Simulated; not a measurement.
## Run report: C$_{2}$H$_{5}$BSi, single-point calculation

System: C$_{2}$H$_{5}$BSi.
Method: RKS wB97M-V/def2-TZVPP.

The geometry comes from this level: PBE0-D4/def2-TZVP.

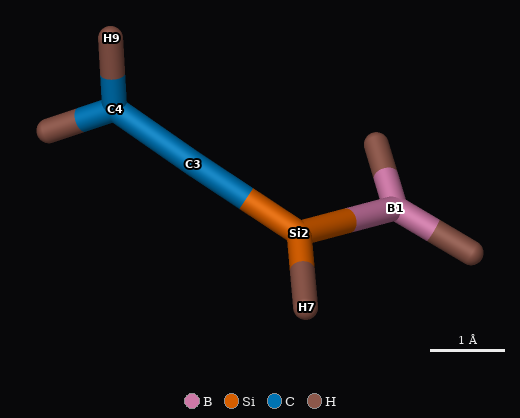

Figure 1. The input geometry (stick view, seen at a tilt; atoms are numbered from 1 in the order of the input). Bond lengths as drawn: B–H 1.19 Å, B–Si 1.95 Å, C–C 1.30 Å, C–H 1.09 Å, C–Si 1.72 Å and H–Si 1.48 Å.

## The input
```yaml
crystal:
  periodic: [false, false, false]
  atoms:
    - {symbol: B, position_ang: [-0.882063, 1.816220, -0.914490]}
    - {symbol: Si, position_ang: [0.417130, 0.368251, -0.983058]}
    - {symbol: C, position_ang: [0.596315, -0.610697, 0.413819]}
    - {symbol: C, position_ang: [0.695382, -1.323225, 1.495104]}
    - {symbol: H, position_ang: [-1.076692, 2.549394, -1.836357]}
    - {symbol: H, position_ang: [-1.495689, 1.956393, 0.099367]}
    - {symbol: H, position_ang: [1.293082, -0.005391, -2.116748]}
    - {symbol: H, position_ang: [0.084636, -2.210926, 1.656486]}
    - {symbol: H, position_ang: [1.393892, -1.066356, 2.290824]}
basis:
  gaussian: {orbitals: def2-TZVPP}
hamiltonian: {xc: {name: wB97M-V}}
```

Hardware: 2 threads of Arm Neoverse V1, 23 GiB of memory available, shared host.

Command:
```bash
dft run in.yaml --threads 2 --pin off --events-out ev --progress --plain --max-ram 4352MiB
```

## Log
```
Functional definition: wB97M-V
  name "wB97M-V"
  cite "Mardirossian & Head-Gordon, J. Chem. Phys. 144, 214110 (2016) doi:10.1063/1.4952647"
  cite "Becke, J. Chem. Phys. 107, 8554 (1997) doi:10.1063/1.475007"
  cite "Vydrov & Van Voorhis, J. Chem. Phys. 133, 244103 (2010) doi:10.1063/1.3521275"
  # Of w^i u^j: cxij and so on, Table III.
  parameter omega = 0.3/bohr
  parameter cx = 0.15
  parameter cx01 = 1.007
  parameter cx10 = 0.259
  parameter css00 = 0.443
  parameter css04 = -1.437
  parameter css10 = -4.535
  parameter css20 = -3.390
  parameter css43 = 4.278
  parameter cos00 = 1.000
  parameter cos10 = 1.358
  parameter cos20 = 2.924
  parameter cos21 = -8.812
  parameter cos60 = -1.390
  parameter cos61 = 9.142
  parameter b = 6.0
  parameter c = 0.01
  gx(w, u) = 1 - cx + cx01*u + cx10*w
  gss(w, u) = css00 + css04*u^4 + css10*w + css20*w^2 + css43*w^4*u^3
  gos(w, u) = cos00 + cos10*w + (cos20 + cos21*u)*w^2 + (cos60 + cos61*u)*w^6
  exchange = spin_sum(e_x_unif_sr(omega)*gx(b97_w, b97_u_x)) + cx*exact_x_sr(omega) + exact_x_lr(omega)
  correlation = spin_sum(e_c_pw_mod_same_spin*gss(b97_w, b97_u_same))
      + integral(e_c_pw_mod_opposite_spin*gos(b97_w_opposite, b97_u_opposite)) + vv10(b, c)
1115 factors; their error is unknown
281 factors; integrals over basis functions are off by at most 1.3e-5 eV
mean field evaluation 1: about -10700.4801 eV, gradient 4.2e1 eV
mean field evaluation 2: about -10700.2220 eV, gradient 4.2e1 eV
mean field evaluation 4: about -10705.0216 eV, gradient 2.9e0 eV
mean field evaluation 8: about -10705.0541 eV, gradient 4.9e-2 eV
mean field evaluation 16: about -10705.0487 eV, gradient 8.2e-5 eV
mean field -10705.04872036 eV, -393.4032843308 hartree, gradient 8.2e-5 eV, S^2 0.000000; 0 other end points of the search recorded, 0 dependent functions left out
reference -10705.04877643 eV, -393.4032863910 hartree; 18, 18 occupied and 187, 187 virtual orbitals, 1115 factors
Total energy: -10705.04877643 eV, -393.4032863910 hartree
```

## Key numbers

| quantity | value |
| --- | --- |
| outcome | converged |
| total energy | −10705.0488 eV |
| SCF solution under orbital rotations | stable |
| wall time | 9 s (CPU time 18 s) |
| peak memory | 0.41 GiB |
